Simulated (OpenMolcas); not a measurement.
## Mn⁴⁺: multiconfigurational calculation

- system: Mn⁴⁺, among 4 point charges of −0.98 e at 1.95 Å, square (D4h), whose field is part of the energies.
- method: state-averaged CASSCF, active space 3 electrons in the shell 3d, basis ANO-RCC-VDZP, DKH2 scalar Hamiltonian, spin-orbit coupling by RASSI with atomic mean-field integrals (OpenMolcas)

Key numbers:

- outcome: converged
- energy of the lowest spin-free term: −1157.81500 hartree
- energy of the lowest spin-orbit level: −1157.81829 hartree
- largest spread among components of a term: 0.0 cm⁻¹
- hardware: 1 thread of Arm Neoverse V1, 24 GiB of memory available, shared host
- wall time: 11 s

Remarks:

Without dynamic correlation the splittings between terms come out too large, often by 20 to 50 %. Limits: point charges lack covalency, field too small at true ligand charges.

Input:
```
&GATEWAY
Coord
1

Mn 0.0 0.0 0.0
Basis=ANO-RCC-VDZP
Group=XYZ
NoMove
AngMom=0.0 0.0 0.0
AMFI
XField
2 Angstrom 0
1.950000 0.000000 0.000000 -0.980000
0.000000 1.950000 0.000000 -0.980000
&SEWARD
&RASSCF
FileOrb=start.orb
Symmetry=1
Spin=4
nActEl=3 0 0
Inactive=3 6
Ras2=5 0
CIRoot=10 10 1
SDav=10
CIMx=300
Iter=120 100
PrWF=0.3
OrbListing=Nothing
MaxOrb=0
>>> COPY $Project.JobIph JOB001
&RASSCF
FileOrb=start.orb
Symmetry=1
Spin=2
nActEl=3 0 0
Inactive=3 6
Ras2=5 0
CIRoot=40 40 1
SDav=40
CIMx=300
Iter=120 100
PrWF=0.3
OrbListing=Nothing
MaxOrb=0
>>> COPY $Project.JobIph JOB002
&RASSI
NrOfJobIphs=2 10 40
1 2 3 4 5 6 7 8 9 10
1 2 3 4 5 6 7 8 9 10 11 12 13 14 15 16 17 18 19 20 21 22 23 24 25 26 27
28 29 30 31 32 33 34 35 36 37 38 39 40
IphNames
JOB001
JOB002
EJob
SpinOrbit
DIPRint=1.0
SOCoupling=1000.0
Subsets=2
Property=9
'ANGMOM' 1 'ANGMOM' 2 'ANGMOM' 3 'MLTPL  1' 1 'MLTPL  1' 2 'MLTPL  1' 3
'AMFI' 1 'AMFI' 2 'AMFI' 3
SOProperty=3
'ANGMOM' 1 'ANGMOM' 2 'ANGMOM' 3
```

The file start.orb holds starting orbitals from an earlier step. A driver script formed the levels outside the program, from RASSI's spin-orbit matrix and the active-space energies, averaged over the components of each term or state.

Command:
```bash
OMP_NUM_THREADS=1 MOLCAS_MEM=1689 MOLCAS_PROJECT=a pymolcas a.inp > a.log  # once for each step of the input, in one work folder
```

The program's output (extracts):
```
--- SEWARD ---
Basis set label: MN.ANO-RCC...5S4P2D1F.

      Electronic valence basis set:
      ------------------
      Associated Effective Charge  25.000000 au
      Associated Actual Charge     25.000000 au
      Nuclear Model: Point charge

      Shell  nPrim  nBasis  Cartesian Spherical Contaminant
         s      21       5        X
         p      15       4        X
         d      10       2                 X
         f       6       1                 X
                  Relativistic Douglas-Kroll-Hess integrals:
                    - DKH order of Hamiltonian: 2
                    - DKH order of Properties : 0
                  Atomic mean-field integrals
--- RASSCF ---
Wave function specifications:
      -----------------------------

      Number of closed shell electrons          18
      Number of electrons in active shells       3
      Max number of holes in RAS1 space          0
      Max nr of electrons in RAS3 space          0
      Number of inactive orbitals                9
      Number of active orbitals                  5
      Number of secondary orbitals              20
      Spin quantum number                      1.5
      State symmetry                             1
Orbital specifications:
      -----------------------

      Symmetry species                           1   2
                                                ag  au
      Frozen orbitals                            0   0
      Inactive orbitals                          3   6
      Active orbitals                            5   0
      RAS1 orbitals                              0   0
      RAS2 orbitals                              5   0
      RAS3 orbitals                              0   0
      Secondary orbitals                         7  13
      Deleted orbitals                           0   0
      Number of basis functions                 15  19
      Number of CSFs                            10
      Number of root(s) required                10
      Iter CI   SX   CI       RASSCF       Energy    max ROT     max BLB   max BLB  Level Ln srch  Step   QN
          iter iter root      energy       change     param      element    value   shift minimum  type update
 Nr of preliminary CI iterations:   1
      Total energies have been shifted. Add                -1000.00 au
        1   1    7    0  -157.36965071    0.00E+00   2.38E-01*   5  11 2 -5.99E-01*  0.00   0.00    SX    NO
        2   1    6    0  -157.76633655   -3.97E-01* -3.94E-02    6  12 2  2.12E-01*  0.00   0.00    SX    NO
        3   1    6    0  -157.77927663   -1.29E-02* -2.55E-02    5  11 2 -4.25E-02*  0.00   0.00    SX    NO
        4   1    6    0  -157.78106951   -1.79E-03* -1.08E-02    6  12 2  2.22E-02*  0.00   0.00    SX    NO
        5   1    6    0  -157.78140407   -3.35E-04*  3.41E-03    4  10 2 -9.52E-03*  0.00   0.69    QN   YES
        6   1    4    0  -157.78149368   -8.96E-05*  2.80E-04    5  11 2 -1.85E-04*  0.00   1.02    QN   YES
        7   1    4    0  -157.78149375   -7.12E-08* -1.19E-04    6   9 1  8.19E-05   0.00   0.74    QN   YES
        8   1    4    0  -157.78149377   -1.26E-08* -4.90E-06    6  12 2  5.03E-06   0.00   0.97    QN   YES
        9   1    2    0  -157.78149377   -4.80E-11  -2.72E-07    4  10 2 -4.64E-07   0.00   0.93    QN   YES
      Convergence after  9 iterations
       10   1    2    0  -157.78149377   -1.14E-12  -2.72E-07    6  12 2  3.95E-08   0.00   0.93    QN   YES
      Natural orbitals and occupation numbers for root  1
      sym 1:   0.249746   0.750254   1.000000   0.249746   0.750254
      Natural orbitals and occupation numbers for root  2
      sym 1:   0.750254   0.249746   1.000000   0.750254   0.249746
      Natural orbitals and occupation numbers for root  3
      sym 1:   1.000000   1.000000   0.000000   1.000000   0.000000
::    RASSCF root number  1 Total energy:  -1157.81500129
::    RASSCF root number  2 Total energy:  -1157.81500129
::    RASSCF root number  3 Total energy:  -1157.81359436
::    RASSCF root number  4 Total energy:  -1157.80730488
::    RASSCF root number  5 Total energy:  -1157.80583673
::    RASSCF root number  6 Total energy:  -1157.80546405
::    RASSCF root number  7 Total energy:  -1157.80546405
::    RASSCF root number  8 Total energy:  -1157.73092063
::    RASSCF root number  9 Total energy:  -1157.70817520
::    RASSCF root number 10 Total energy:  -1157.70817520
--- RASSCF ---
Wave function specifications:
      -----------------------------

      Number of closed shell electrons          18
      Number of electrons in active shells       3
      Max number of holes in RAS1 space          0
      Max nr of electrons in RAS3 space          0
      Number of inactive orbitals                9
      Number of active orbitals                  5
      Number of secondary orbitals              20
      Spin quantum number                      0.5
      State symmetry                             1
Orbital specifications:
      -----------------------

      Symmetry species                           1   2
                                                ag  au
      Frozen orbitals                            0   0
      Inactive orbitals                          3   6
      Active orbitals                            5   0
      RAS1 orbitals                              0   0
      RAS2 orbitals                              5   0
      RAS3 orbitals                              0   0
      Secondary orbitals                         7  13
      Deleted orbitals                           0   0
      Number of basis functions                 15  19
      Number of CSFs                            40
      Number of root(s) required                40
      Iter CI   SX   CI       RASSCF       Energy    max ROT     max BLB   max BLB  Level Ln srch  Step   QN
          iter iter root      energy       change     param      element    value   shift minimum  type update
 Nr of preliminary CI iterations:   1
      Total energies have been shifted. Add                -1000.00 au
        1   1    5    0  -157.64826733    0.00E+00  -1.45E-02    5  12 1 -1.21E-02*  0.00   0.00    SX    NO
        2   1    6    0  -157.64891257   -6.45E-04*  4.33E-03    6  10 2 -1.13E-02*  0.00   0.00    SX    NO
        3   1    5    0  -157.64898446   -7.19E-05*  2.03E-03    6  10 2  4.26E-03*  0.00   0.00    SX    NO
        4   1    5    0  -157.64899795   -1.35E-05*  8.79E-04    6  10 2 -1.91E-03*  0.00   0.00    SX    NO
        5   1    5    0  -157.64900058   -2.63E-06* -2.68E-04    6  10 2  8.39E-04*  0.00   0.69    QN   YES
        6   1    4    0  -157.64900122   -6.40E-07* -8.23E-06    6   9 1  3.98E-06   0.00   1.00    QN   YES
        7   1    3    0  -157.64900122   -6.03E-11  -2.40E-06    6   9 1 -1.67E-06   0.00   0.71    QN   YES
      Convergence after  7 iterations
        8   1    3    0  -157.64900122   -1.21E-11  -2.40E-06    5  11 2  2.38E-08   0.00   0.71    QN   YES
      Natural orbitals and occupation numbers for root  1
      sym 1:   0.330706   0.811388   0.510571   0.811388   0.535947
      Natural orbitals and occupation numbers for root  2
      sym 1:   0.314941   0.812000   0.699036   0.624254   0.549769
      Natural orbitals and occupation numbers for root  3
      sym 1:   0.314941   0.624254   0.812000   0.699036   0.549769
::    RASSCF root number  1 Total energy:  -1157.72182799
::    RASSCF root number  2 Total energy:  -1157.72104099
::    RASSCF root number  3 Total energy:  -1157.72104099
::    RASSCF root number  4 Total energy:  -1157.71883743
::    RASSCF root number  5 Total energy:  -1157.71869671
::    RASSCF root number  6 Total energy:  -1157.71621337
::    RASSCF root number  7 Total energy:  -1157.71621337
::    RASSCF root number  8 Total energy:  -1157.71307423
::    RASSCF root number  9 Total energy:  -1157.71307084
::    RASSCF root number 10 Total energy:  -1157.70060594
::    RASSCF root number 11 Total energy:  -1157.69916189
::    RASSCF root number 12 Total energy:  -1157.69916189
::    RASSCF root number 13 Total energy:  -1157.69534638
::    RASSCF root number 14 Total energy:  -1157.69403505
::    RASSCF root number 15 Total energy:  -1157.69345278
::    RASSCF root number 16 Total energy:  -1157.69345278
::    RASSCF root number 17 Total energy:  -1157.68575151
::    RASSCF root number 18 Total energy:  -1157.68575151
::    RASSCF root number 19 Total energy:  -1157.68330557
::    RASSCF root number 20 Total energy:  -1157.68326865
::    RASSCF root number 21 Total energy:  -1157.68134552
::    RASSCF root number 22 Total energy:  -1157.67727633
::    RASSCF root number 23 Total energy:  -1157.67586728
::    RASSCF root number 24 Total energy:  -1157.67147288
::    RASSCF root number 25 Total energy:  -1157.67147288
::    RASSCF root number 26 Total energy:  -1157.66543685
::    RASSCF root number 27 Total energy:  -1157.66532395
::    RASSCF root number 28 Total energy:  -1157.66532395
::    RASSCF root number 29 Total energy:  -1157.59702572
::    RASSCF root number 30 Total energy:  -1157.59671223
--- RASSI ---
SPIN-FREE ENERGIES:
  (Shifted by EMIN (a.u.) =      -1157.8150012912)

 SF State       Relative EMIN(au)   Rel lowest level(eV)    D:o, cm**(-1)      L_eff

     1             0.0000000000        0.0000000000              0.0000         3.0
     2             0.0000000000        0.0000000000              0.0000         3.0
     3             0.0014069344        0.0382846362            308.7864         3.0
     4             0.0076964144        0.2094301052           1689.1677         3.0
     5             0.0091645626        0.2493804537           2011.3890         2.9
     6             0.0095372455        0.2595216723           2093.1835         3.0
     7             0.0095372455        0.2595216723           2093.1835         3.0
     8             0.0840806644        2.2879514339          18453.5728         1.1
    11             0.0931732973        2.5353745810          20449.1751         4.0
    12             0.0939602993        2.5567899949          20621.9020         4.0
    13             0.0939602993        2.5567899949          20621.9020         4.0
    14             0.0961638606        2.6167519542          21105.5279         4.0
    15             0.0963045764        2.6205810265          21136.4114         4.0
    16             0.0987879233        2.6881563387          21681.4431         4.0
    17             0.0987879233        2.6881563387          21681.4431         4.0
    18             0.1019270650        2.7735767340          22370.4050         4.1
    19             0.1019304476        2.7736687786          22371.1474         4.0
    10             0.1068260936        2.9068860943          23445.6175         1.0
     9             0.1068260936        2.9068860943          23445.6175         1.0
    20             0.1143953495        3.1128560403          25106.8772         4.9
    21             0.1158394020        3.1521507105          25423.8101         4.9
    22             0.1158394020        3.1521507105          25423.8101         4.9
    23             0.1196549141        3.2559760849          26261.2182         4.7
    24             0.1209662407        3.2916590973          26549.0211         4.9
    25             0.1215485122        3.3075035119          26676.8149         1.5
    26             0.1215485122        3.3075035119          26676.8149         1.5
    27             0.1292497817        3.5170657314          28367.0482         4.9
    28             0.1292497817        3.5170657314          28367.0482         4.9
    29             0.1316957229        3.5836231837          28903.8702         2.5
    30             0.1317326413        3.5846277840          28911.9729         2.2
    31             0.1336557682        3.6369587325          29334.0505         1.5
    32             0.1377249570        3.7476870005          30227.1342         4.7
    33             0.1391340092        3.7860292647          30536.3854         4.8
    34             0.1435284081        3.9056069505          31500.8445         3.6
    35             0.1435284081        3.9056069505          31500.8445         3.6
    36             0.1495644446        4.0698558703          32825.6013         2.5
    37             0.1496773395        4.0729278968          32850.3789         3.9
    38             0.1496773395        4.0729278968          32850.3789         3.9
    39             0.2179755748        5.9314175578          47840.1089         3.0
    40             0.2182890575        5.9399478583          47908.9104         3.0
Eigenvalues of complex Hamiltonian:
   -----------------------------------
  (Shifted by EMIN (a.u.) =      -1157.8150012912)

 SO State       Relative EMIN(au)   Rel lowest level(eV)    D:o, cm**(-1)     J-value

     1            -0.0032918931        0.0000000000              0.0000         1.2
     2            -0.0032918931        0.0000000000              0.0000         1.2
     3            -0.0015549688        0.0472641172            381.2108         1.8
     4            -0.0015549688        0.0472641172            381.2108         1.8
     5            -0.0005096499        0.0757086939            610.6318         1.7
     6            -0.0005096499        0.0757086939            610.6318         1.7
     7             0.0017104360        0.1361203075           1097.8843         2.7
     8             0.0017104360        0.1361203075           1097.8843         2.7
     9             0.0019424031        0.1424324544           1148.7952         3.2
    10             0.0019424031        0.1424324544           1148.7952         3.2
    11             0.0022228163        0.1500628872           1210.3388         1.9
    12             0.0022228163        0.1500628872           1210.3388         1.9
    13             0.0062146915        0.2586873449           2086.4541         1.9
    14             0.0062146915        0.2586873449           2086.4541         1.9
    15             0.0063298263        0.2618203233           2111.7233         1.8
    16             0.0063298263        0.2618203233           2111.7233         1.8
    17             0.0080163885        0.3077140173           2481.8809         2.6
    18             0.0080163885        0.3077140173           2481.8809         2.6
    19             0.0082231631        0.3133406418           2527.2627         2.8
    20             0.0082231631        0.3133406418           2527.2627         2.8
    21             0.0096073303        0.3510057508           2831.0523         3.3
    22             0.0096073303        0.3510057508           2831.0523         3.3
    23             0.0108312793        0.3843110998           3099.6781         3.5
    24             0.0108312793        0.3843110998           3099.6781         3.5
    25             0.0118406520        0.4117775279           3321.2097         4.1
    26             0.0118406520        0.4117775279           3321.2097         4.1
    27             0.0120200549        0.4166593308           3360.5841         4.3
    28             0.0120200549        0.4166593308           3360.5841         4.3
    29             0.0837819242        2.3693992740          19110.4939         1.5
    30             0.0837819242        2.3693992740          19110.4939         1.5
    31             0.0838754819        2.3719451096          19131.0275         1.9
    32             0.0838754819        2.3719451096          19131.0275         1.9
    33             0.0920830694        2.5952849412          20932.3847         3.5
    34             0.0920830694        2.5952849412          20932.3847         3.5
    35             0.0936436294        2.6377499431          21274.8881         3.4
    36             0.0936436294        2.6377499431          21274.8881         3.4
    37             0.0941849135        2.6524790346          21393.6862         4.4
    38             0.0941849135        2.6524790346          21393.6862         4.4
    39             0.0955892828        2.6906938682          21701.9096         4.1
    40             0.0955892828        2.6906938682          21701.9096         4.1
    41             0.0966689040        2.7200718583          21938.8591         2.9
Weights of the five most important spin-orbit-free states for each spin-orbit state.

 SO State  Total energy (au)           Spin-free states, spin, and weights
 -------------------------------------------------------------------------------------------------------
    1        -0.003292       2 1.5  0.4414    1 1.5  0.4414    3 1.5  0.1060    4 1.5  0.0052    6 1.5  0.0025
    2        -0.003292       1 1.5  0.4414    2 1.5  0.4414    3 1.5  0.1060    4 1.5  0.0052    6 1.5  0.0025
    3        -0.001555       1 1.5  0.4395    2 1.5  0.4395    3 1.5  0.1099    4 1.5  0.0048    5 1.5  0.0022
    4        -0.001555       2 1.5  0.4395    1 1.5  0.4395    3 1.5  0.1099    4 1.5  0.0048    5 1.5  0.0022
    5        -0.000510       3 1.5  0.4860    1 1.5  0.2334    2 1.5  0.2334    4 1.5  0.0218    7 1.5  0.0091
    6        -0.000510       3 1.5  0.4860    1 1.5  0.2334    2 1.5  0.2334    4 1.5  0.0218    6 1.5  0.0091
    7         0.001710       3 1.5  0.3908    2 1.5  0.2552    1 1.5  0.2552    4 1.5  0.0880    7 1.5  0.0041
    8         0.001710       3 1.5  0.3908    2 1.5  0.2552    1 1.5  0.2552    4 1.5  0.0880    7 1.5  0.0041
    9         0.001942       3 1.5  0.7318    1 1.5  0.1038    2 1.5  0.1038    4 1.5  0.0212    7 1.5  0.0192
   10         0.001942       3 1.5  0.7318    1 1.5  0.1038    2 1.5  0.1038    4 1.5  0.0212    6 1.5  0.0192
   11         0.002223       2 1.5  0.4693    1 1.5  0.4693    7 1.5  0.0205    6 1.5  0.0205    5 1.5  0.0191
   12         0.002223       2 1.5  0.4693    1 1.5  0.4693    7 1.5  0.0205    6 1.5  0.0205    5 1.5  0.0191
```

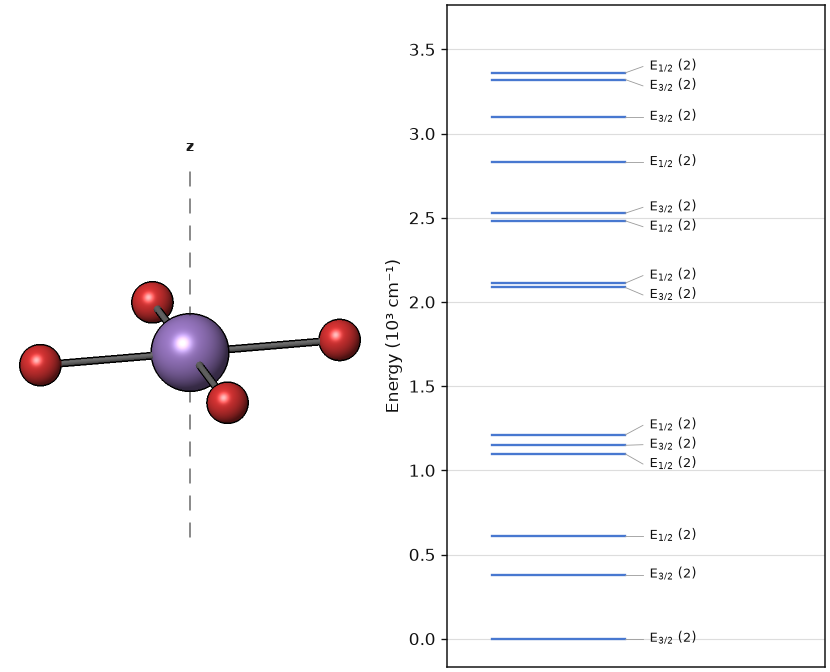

*Mn⁴⁺ (3d³) among 4 point charges of −0.98 e at 1.95 Å, arranged as: square (D4h), with its levels. Labels give the representation in O, Td, D4 or D3 as the site allows (double group for half-integer spin) where it could be assigned and, in brackets, the degeneracy; spin-free states, where drawn, share the zero of the spin-orbit levels.*

The ground level is E₃/₂, a Kramers doublet, 100 % from states of spin multiplicity 4. Its principal g values are 0.47, 1.23 and 1.23, easy-plane. The next level lies at 381 cm⁻¹ (E₃/₂).
